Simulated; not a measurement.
## Cost against accuracy in the optics of SiI2 (model structure)

Settings are changed, step by step, from a base run on SiI2 (model structure). The structure is a model built here, which may or may not match a known phase.

Method: DFT, PBE, plane-wave PAW, default files, scalar-relativistic, independent-particle optical response without local fields.

### Step 1. The structure

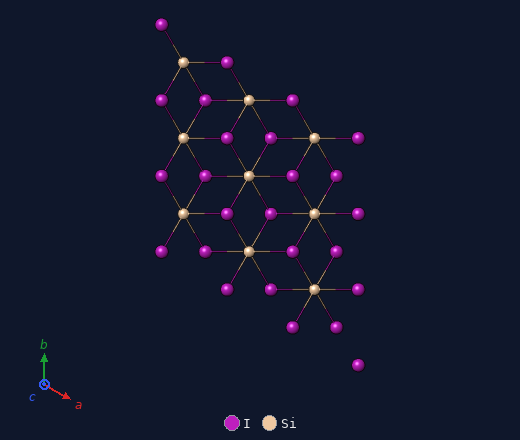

The cell as given, from above (iodine pink, silicon light orange). 3×3×1 cells are drawn. Bonds to atoms that aren't drawn are left out. Some periodic images of atoms are drawn too.

The cell holds 3 atoms: 2 I and 1 Si. Cell: a = 4.046 Å, b = 4.046 Å, c = 30.452 Å, α = 90.0°, β = 90.0°, γ = 120.0°. All Ge replaced by Si in a single layer of GeI2. Vacuum lies along c. The height across the vacuum is the one that the program set for its solve, not the one typed.

Coordinates:

```cif
data_structure
_symmetry_space_group_name_H-M 'P 1'
_symmetry_Int_Tables_number 1
_cell_length_a 4.0459
_cell_length_b 4.0459
_cell_length_c 30.4518
_cell_angle_alpha 90.000
_cell_angle_beta 90.000
_cell_angle_gamma 120.000
_cell_volume 431.70
loop_
_atom_site_label
_atom_site_type_symbol
_atom_site_fract_x
_atom_site_fract_y
_atom_site_fract_z
_atom_site_occupancy
I1 I 0.00000 0.00000 0.37306 1
I2 I 0.66667 0.33333 0.26384 1
Si3 Si 0.33333 0.66667 0.31845 1
```

### Step 2. Relaxation

The structure was built or cut out here, so it is relaxed before any spectrum is computed.

This step: DFT, PBE, plane-wave PAW, default files, scalar-relativistic, relaxation.

input.yaml

```yaml
crystal:
  lattice:
    - [4.04594724, 0.0, 0.0]
    - [-2.02297362, 3.50389309, 0.0]
    - [0.0, 0.0, 19.395]
  atoms:
    - { symbol: I, position: [0.0, 0.0, 0.58574132] }
    - { symbol: I, position: [0.66666667, 0.33333333, 0.41425868] }
    - { symbol: Si, position: [0.33333333, 0.66666667, 0.5] }
  periodic: [true, true, false]
kpoints:
  mp_grid: { grid: [8, 8, 1] }
scf:
  occupations: { method: fermi_dirac, width: 0.05 }
hamiltonian:
  xc: pbe
  pseudopotentials: { kind: paw }
output:
  forces: true
  stress: true
relax:
  f_tol: 0.02
  max_steps: 50
  cell: {}
```

The run is started by

```sh
$ dft run input.yaml --threads 4 --pin off --max-ram 8192MiB --backend cpu --events-out ev --progress --plain --runs-dir out
```

Numbers of over 12 decimals in the logs are rounded to 6 here.

Log:

```text
[...]
F+E_penalty+E_count = -15661.83053419 eV   max|allowed force component| = 7.101e-4 eV/Å   (the final SCF, on the basis selected at the relaxed cell)
  cell:  # Å, volume = 467.3714 Å³
    - [4.209778, 0, 0]
    - [-2.104889, 3.645774, 0]
    - [0, 0, 30.4518116056]
  atoms:
    - { symbol: I, position: [1.8372898841353598e-19, 3.6745797682707033e-19, 0.374206] }
    - { symbol: I, position: [0.666667, 0.333333, 0.262702] }
    - { symbol: Si, position: [0.333333, 0.666667, 0.318454] }
[key lines of the parts left out:]
SCF converged after 8 iterations
Free energy (F): -15661.830534 eV
Fermi energy:    -4.567081 eV
P = ½ c Tr σ = -0.0036 N/m
```

Wall time 6.1 s (4 threads of Intel Xeon 6975P-C (Granite Rapids), shared host); peak memory 0.83 GiB; 22 s of CPU time.

With the open boundary the program solves in a cell lengthened to 30.5 Å along the normal; volumes below are of that cell.

Step by step:

| step | energy less that of the first step (eV) | largest force component (eV/Å) | volume (Å³) |
| --- | --- | --- | --- |
| 1 | 0.0000 | 0.4794 | 431.70 |
| 2 | -0.0749 | 0.1886 | 446.02 |
| 3 | -0.0971 | 0.0455 | 456.99 |
| 4 | -0.1014 | 0.0100 | 468.24 |
| 5 | -0.1014 | 0.0008 | 467.37 |
| 6* | -0.1022 | 0.0007 | 467.37 |

Relaxation steps marked * repeat the geometry before them on a plane-wave basis chosen anew for their cell, so energy and pressure can jump there.

Forces are held to the 12 operations that the run works with; a distortion that breaks them can't arise in this run.

| cell as run | before | after | change |
| --- | --- | --- | --- |
| a (Å) | 4.046 | 4.210 | +4.0 % |
| b (Å) | 4.046 | 4.210 | +4.0 % |

The atoms that moved most (Å, along periodic axes as changes of fractional coordinates times the final cell, across vacuum about the mean position):

| atom | dx | dy | dz | length |
| --- | --- | --- | --- | --- |
| I1 | 0.000 | 0.000 | 0.035 | 0.035 |
| I2 | 0.000 | 0.000 | -0.035 | 0.035 |

Final coordinates:

```cif
data_structure
_symmetry_space_group_name_H-M 'P 1'
_symmetry_Int_Tables_number 1
_cell_length_a 4.2098
_cell_length_b 4.2098
_cell_length_c 30.4518
_cell_angle_alpha 90.000
_cell_angle_beta 90.000
_cell_angle_gamma 120.000
_cell_volume 467.37
loop_
_atom_site_label
_atom_site_type_symbol
_atom_site_fract_x
_atom_site_fract_y
_atom_site_fract_z
_atom_site_occupancy
I1 I 0.00000 0.00000 0.37421 1
I2 I 0.66667 0.33333 0.26270 1
Si3 Si 0.33333 0.66667 0.31845 1
```

The relaxation ends with a largest force component of 7.1e-4 eV/Å.

### Step 3. Spectrum

The spectrum is a sum over vertical transitions between filled and empty bands at the fixed density, so many empty bands are needed.

This step: DFT, PBE, plane-wave PAW, default files, scalar-relativistic, independent-particle optical response without local fields.

input.yaml

```yaml
crystal:
  lattice:
    - [4.2097777084, 0.0, 0.0]
    - [-2.1048888542, 3.6457744398, 0.0]
    - [0.0, 0.0, 18.4]
  atoms:
    - { symbol: I, position: [0.0, 0.0, 0.5922687018] }
    - { symbol: I, position: [0.6666666667, 0.3333333333, 0.4077312982] }
    - { symbol: Si, position: [0.3333333333, 0.6666666667, 0.5] }
kpoints:
  mp_grid: { grid: [7, 7, 1] }
scf:
  occupations: { method: fixed }
hamiltonian:
  xc: pbe
  pseudopotentials: { kind: paw }
output:
  optics:
    e_range: [0, 10]
    de: 0.05
    sigma: 0.15
    nscf_kmesh: { grid: [15, 15, 1] }
    bands: { spectra_wanted_up_to: 10 }
```

Log:

```text
[...]
Crystal: 3 atoms, lattice volume = 282.401 Å³
Basis set: ecut = 420 eV, 5479 PW (Γ)
Bands: 23, of which v1, the nominal top of the filled ones, is band 19 counted from 1 (18 counted from 0)
[...]
k-points: 8 of 49
[...]
SCF 1 converged in 9 iterations: F = -15661.829583 eV  dr2 = 5.24e-12
[...]
SCF converged after 9 iterations
Free energy (F): -15661.829583 eV
[...]
Fermi energy:    -1.413830 eV
[...]
(head of the table of spectra)
# eps_inf(xx yy zz) = 4.429986 4.429986 3.518246
# eps_inf_bands = all
# eps_inf_summed_bands(xx yy zz) = 4.386887 4.386887 3.476110
# eps_inf_completed(xx yy zz) = 4.429986 4.429986 3.518246
# k_sum = mesh_cells
# eps2_relative_error = 0.0006
# eps_inf_relative_error = 0.0039
# f_sum_n_eff(xx yy zz) = 17.594982 17.594982 17.664470 of n_electrons = 38.000000
# f_sum_n_eff_momentum_only(xx yy zz) = 15.857471 15.857471 15.928790
# n_bands = 50
# n_bands_set_by = photon_energy
# valid_up_to_ev = 14.082207
# evaluated_top_ev = 61.550000
# all_electron_strengths = true
# band_completion = completed
# lanczos_steps = 10
# wanted_up_to_ev = 10.000000
# change_inside_cells = 0.0012 (estimated)
```

It took 14 s on 4 threads; peak memory 1.3 GiB; 52 s of CPU time.

Numbers from this step:

* static polarisability along x: 5.022 Å
* onset (0.5 % absorbance, or the direct gap if higher): 2.104 eV
* strongest absorbance peak: 4.024 eV
* peak absorbance: 19.24 %
* least direct gap on the mesh: 2.104 eV
* bands summed: 50
* spectra valid up to: 14.08 eV
* program's estimate of the k-sum error in Im epsilon: 0.06 %
* electrons in the f-sum: 17.59

The absorbance of the free sheet, E ∥ x or y has structure finer than the step of the table below, so its rows give means over 0.5 eV, whole bins alone (the curve runs from 0 to 10 eV). Peaks (eV: height): 4.00: 19.2, 5.20: 14.8, 7.45: 13.9.

Absorbance of the free sheet, E ∥ x or y against photon energy; means over each step:

| photon energy (eV) | absorbance of the free sheet, E ∥ x or y (%) |
| --- | --- |
| 1.5 | 1.7e-4 |
| 2.0 | 1.67 |
| 2.5 | 9.69 |
| 3.0 | 13.0 |
| 3.5 | 16.5 |
| 4.0 | 17.4 |
| 4.5 | 13.5 |
| 5.0 | 12.6 |
| 5.5 | 9.13 |
| 6.0 | 3.09 |
| 6.5 | 3.38 |
| 7.0 | 5.22 |
| 7.5 | 12.2 |
| 8.0 | 11.2 |
| 8.5 | 8.14 |
| 9.0 | 6.78 |
| 9.5 | 7.13 |

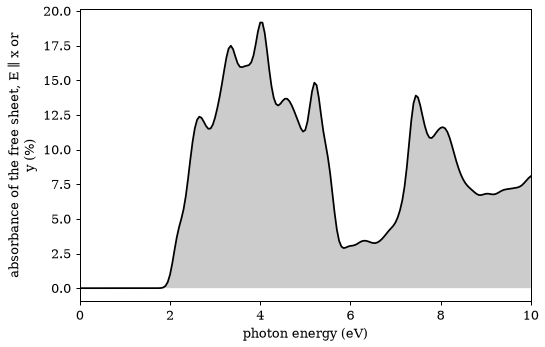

Absorbance of the free sheet, E ∥ x or y, plotted against photon energy.

### Step 4. Biaxial strain, x +6.0 %, y +6.0 %

How does the response follow a deformation of the cell?

input.yaml, the sections that differ from step 3:

```yaml
crystal:
  lattice:
    - [4.4623643709, 0.0, 0.0]
    - [-2.2311821855, 3.8645209062, 0.0]
    - [0.0, 0.0, 18.4]
  atoms:
    - { symbol: I, position: [0.0, 0.0, 0.5922687018] }
    - { symbol: I, position: [0.6666666667, 0.3333333333, 0.4077312982] }
    - { symbol: Si, position: [0.3333333333, 0.6666666667, 0.5] }
output:
  optics:
    e_range: [0, 10]
    de: 0.05
    sigma: 0.15
    nscf_kmesh: { grid: [12, 12, 1] }
    bands: { spectra_wanted_up_to: 10 }
# kpoints, scf, hamiltonian: as in step 3
```

Log:

```text
[...]
Crystal: 3 atoms, lattice volume = 317.306 Å³
Basis set: ecut = 420 eV, 6235 PW (Γ)
Bands: 23, of which v1, the nominal top of the filled ones, is band 19 counted from 1 (18 counted from 0)
[...]
k-points: 8 of 49
[...]
SCF 1 converged in 10 iterations: F = -15661.691811 eV  dr2 = 5.08e-13
[...]
SCF converged after 10 iterations
Free energy (F): -15661.691811 eV
[...]
Fermi energy:    -2.360020 eV
[...]
(head of the table of spectra)
# eps_inf(xx yy zz) = 4.097911 4.097911 3.300327
# eps_inf_bands = all
# eps_inf_summed_bands(xx yy zz) = 4.056225 4.056225 3.260024
# eps_inf_completed(xx yy zz) = 4.097911 4.097911 3.300327
# k_sum = mesh_cells
# eps2_relative_error = 0.0010
# eps_inf_relative_error = 0.0038
# f_sum_n_eff(xx yy zz) = 17.293260 17.293260 17.341590 of n_electrons = 38.000000
# f_sum_n_eff_momentum_only(xx yy zz) = 15.722350 15.722350 15.749333
# n_bands = 51
# n_bands_set_by = photon_energy
# valid_up_to_ev = 13.994409
# evaluated_top_ev = 60.600000
# all_electron_strengths = true
# band_completion = completed
# lanczos_steps = 16
# wanted_up_to_ev = 10.000000
# change_inside_cells = 0.0048 (estimated)
```

Wall time 13 s (4 threads); peak memory 1 GiB; 49 s of CPU time.

Read-outs, printed or worked out from the files:

| Property | Result |
| --- | --- |
| static polarisability along x | 4.536 Å |
| onset (0.5 % absorbance, or the direct gap if higher) | 2.173 eV |
| strongest absorbance peak | 3.606 eV |
| peak absorbance | 20.13 % |
| least direct gap on the mesh | 2.173 eV |
| bands summed | 51 |
| spectra valid up to | 13.99 eV |
| program's estimate of the k-sum error in Im epsilon | 0.1 % |
| electrons in the f-sum | 17.29 |

The atoms keep their fractional positions in the strained cell; they aren't relaxed.

The runs together. Table of absorbance of the free sheet by photon energy; read off at these points:

| photon energy (eV) | base run (%) | biaxial strain, x +6.0 %, y +6.0 % (%) |
| --- | --- | --- |
| 1.50 | 0 | 0 |
| 2.00 | 0.973 | 0.148 |
| 2.50 | 10.5 | 6.17 |
| 3.00 | 12.3 | 16.3 |
| 3.35 | 17.5 | 19.3 |
| 3.50 | 16.2 | 19.7 |
| 3.60 | 15.9 | 20.1 |
| 4.00 | 19.2 | 14.2 |
| 4.50 | 13.5 | 9.71 |
| 5.00 | 11.4 | 2.54 |
| 5.20 | 14.8 | 0.886 |
| 5.50 | 9.46 | - |
| 6.00 | 3.05 | - |
| 6.50 | 3.26 | - |
| 7.00 | 4.75 | - |
| 7.50 | 13.8 | - |
| 8.00 | 11.6 | - |
| 8.50 | 7.84 | - |
| 9.00 | 6.81 | - |
| 9.50 | 7.15 | - |
| 10.00 | 8.08 | - |

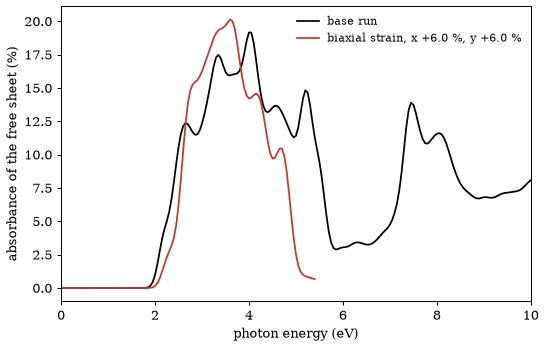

Absorbance of the free sheet, plotted against photon energy.

The static polarisability goes from 5.02 to 4.54 Å, the least direct gap goes from 2.10 to 2.17 eV, the onset goes from 2.10 to 2.17 eV and the strongest peak goes from 4.02 to 3.61 eV, at about the same cost.

### Step 5. Line width, 0.03 eV

Only the lines' width or shape changes, not the transitions.

input.yaml, the sections that differ from step 4:

```yaml
crystal:
  lattice:
    - [4.2097777084, 0.0, 0.0]
    - [-2.1048888542, 3.6457744398, 0.0]
    - [0.0, 0.0, 18.4]
  atoms:
    - { symbol: I, position: [0.0, 0.0, 0.5922687018] }
    - { symbol: I, position: [0.6666666667, 0.3333333333, 0.4077312982] }
    - { symbol: Si, position: [0.3333333333, 0.6666666667, 0.5] }
output:
  optics:
    e_range: [0, 10]
    de: 0.05
    sigma: 0.03
    nscf_kmesh: { grid: [15, 15, 1] }
    bands: { spectra_wanted_up_to: 10 }
# kpoints, scf, hamiltonian: as in step 4
```

Log:

```text
[...]
Crystal: 3 atoms, lattice volume = 282.401 Å³
Basis set: ecut = 420 eV, 5479 PW (Γ)
Bands: 23, of which v1, the nominal top of the filled ones, is band 19 counted from 1 (18 counted from 0)
[...]
k-points: 8 of 49
[...]
SCF 1 converged in 9 iterations: F = -15661.829583 eV  dr2 = 5.24e-12
[...]
SCF converged after 9 iterations
Free energy (F): -15661.829583 eV
[...]
Fermi energy:    -1.413830 eV
[...]
(head of the table of spectra)
# eps_inf(xx yy zz) = 4.426886 4.426886 3.516565
# eps_inf_bands = all
# eps_inf_summed_bands(xx yy zz) = 4.381964 4.381964 3.473288
# eps_inf_completed(xx yy zz) = 4.426886 4.426886 3.516565
# k_sum = mesh_cells
# eps2_relative_error = 0.0009
# eps_inf_relative_error = 0.0039
# f_sum_n_eff(xx yy zz) = 17.454532 17.454532 17.550505 of n_electrons = 38.000000
# f_sum_n_eff_momentum_only(xx yy zz) = 15.783064 15.783064 15.872294
# n_bands = 49
# n_bands_set_by = photon_energy
# valid_up_to_ev = 14.199849
# evaluated_top_ev = 60.850000
# all_electron_strengths = true
# band_completion = completed
# lanczos_steps = 11
# wanted_up_to_ev = 10.000000
# change_inside_cells = 0.0017 (estimated)
```

Run time: 16 s. Hardware: 4 threads; peak memory 1.3 GiB.

Numbers from this step:

```
static polarisability along x                         : 5.018 Å
onset (0.5 % absorbance, or the direct gap if higher) : 2.104 eV
strongest absorbance peak                             : 4.016 eV
peak absorbance                                       : 24.39 %
least direct gap on the mesh                          : 2.104 eV
bands summed                                          : 49
spectra valid up to                                   : 14.20 eV
program's estimate of the k-sum error in Im epsilon   : 0.09 %
electrons in the f-sum                                : 17.45
```

The absorbance of the free sheet has structure finer than the step of the table below, so its rows give means over 0.5 eV, whole bins alone (the curve runs from 0 to 10 eV). Peaks (eV: height): base run 4.00: 19.2, 5.20: 14.8, 7.45: 13.9; line width, 0.03 eV 2.65: 13.7, 3.35: 20.3, 4.00: 24.0, 5.20: 19.3, 5.50: 13.1, 7.45: 17.3.

The runs together. Absorbance of the free sheet against photon energy; means over each step:

| photon energy (eV) | base run (%) | line width, 0.03 eV (%) |
| --- | --- | --- |
| 1.5 | 1.7e-4 | 0 |
| 2.0 | 1.67 | 1.66 |
| 2.5 | 9.69 | 9.79 |
| 3.0 | 13.0 | 12.7 |
| 3.5 | 16.5 | 16.8 |
| 4.0 | 17.4 | 17.4 |
| 4.5 | 13.5 | 13.3 |
| 5.0 | 12.6 | 12.7 |
| 5.5 | 9.13 | 8.75 |
| 6.0 | 3.09 | 3.00 |
| 6.5 | 3.38 | 3.34 |
| 7.0 | 5.22 | 4.90 |
| 7.5 | 12.2 | 12.5 |
| 8.0 | 11.2 | 11.3 |
| 8.5 | 8.14 | 8.00 |
| 9.0 | 6.78 | 6.72 |
| 9.5 | 7.13 | 7.14 |

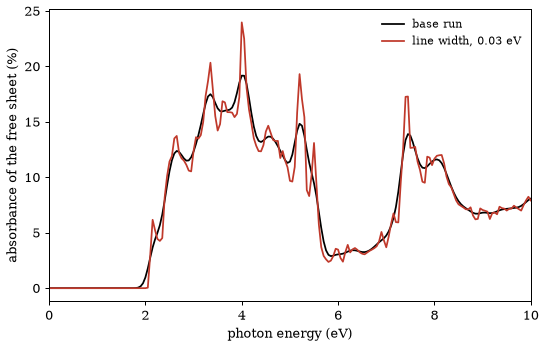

Absorbance of the free sheet against photon energy.

The static polarisability stays at 5.02 Å, the least direct gap stays at 2.10 eV, the onset stays at 2.10 eV and the strongest peak stays at 4.02 eV, at about the same cost.

### Step 6. Cost and result

Times are for 4 threads of Intel Xeon 6975P-C (Granite Rapids), shared host. The runs compared:

| no. | run | static polarisability along x (Å) | strongest absorbance peak (eV) | onset (0.5 % absorbance, or the direct gap if higher) (eV) | time | memory (GiB) |
| --- | --- | --- | --- | --- | --- | --- |
| 1 | spectrum | 5.022 | 4.024 | 2.104 | 14 s | 1.3 |
| 2 | biaxial strain, x +6.0 %, y +6.0 % | 4.536 | 3.606 | 2.173 | 13 s | 1.0 |
| 3 | line width, 0.03 eV | 5.018 | 4.016 | 2.104 | 16 s | 1.3 |

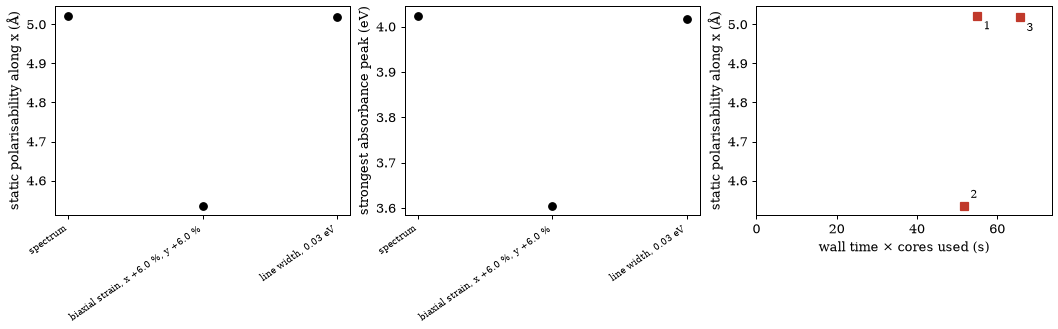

The series as plots; the last panel sets the first result against cost, with the runs numbered as in the table.

### Step 7. What came out

```json
{"static polarisability along x": "5.02 Å", "onset (0.5 % absorbance, or the direct gap if higher)": "2.10 eV", "strongest absorbance peak": "4.02 eV", "peak absorbance": "19.2 %"}
```

The static polarisability moves most in “biaxial strain, x +6.0 %, y +6.0 %” (-10 %). It changes by under 1 % in “line width, 0.03 eV”. Lines 0.15 eV wide carry a tail of absorption under the direct gap, past the threshold already at 1.96 eV. Across the runs of step 6 the static polarisability along x runs from 4.54 Å (biaxial strain, x +6.0 %, y +6.0 %) to 5.02 Å (spectrum). Excitons and phonon-assisted transitions are missing, and so are local fields; PBE gaps are as a rule too small, which pulls the onset down and the polarisability up. In the base run ε includes the program's bounded estimate of what the bands above those summed add. Spin-orbit coupling is left out although heavy atoms are present. In the base run the cell is 18.4 Å high, and the in-plane polarisability is (ε − 1) times that height over 4π; a run in another cell uses its own height.

[Logs are printed without paths, hosts, clocks, repeated set-up lines and the standing remarks that a program may print on its own settings, such as how far it seeks lower states.]

[Hosts, paths, dates, database ids (printed as entryN), source tags and the programs' standing remarks are cut or masked in the printed files.]
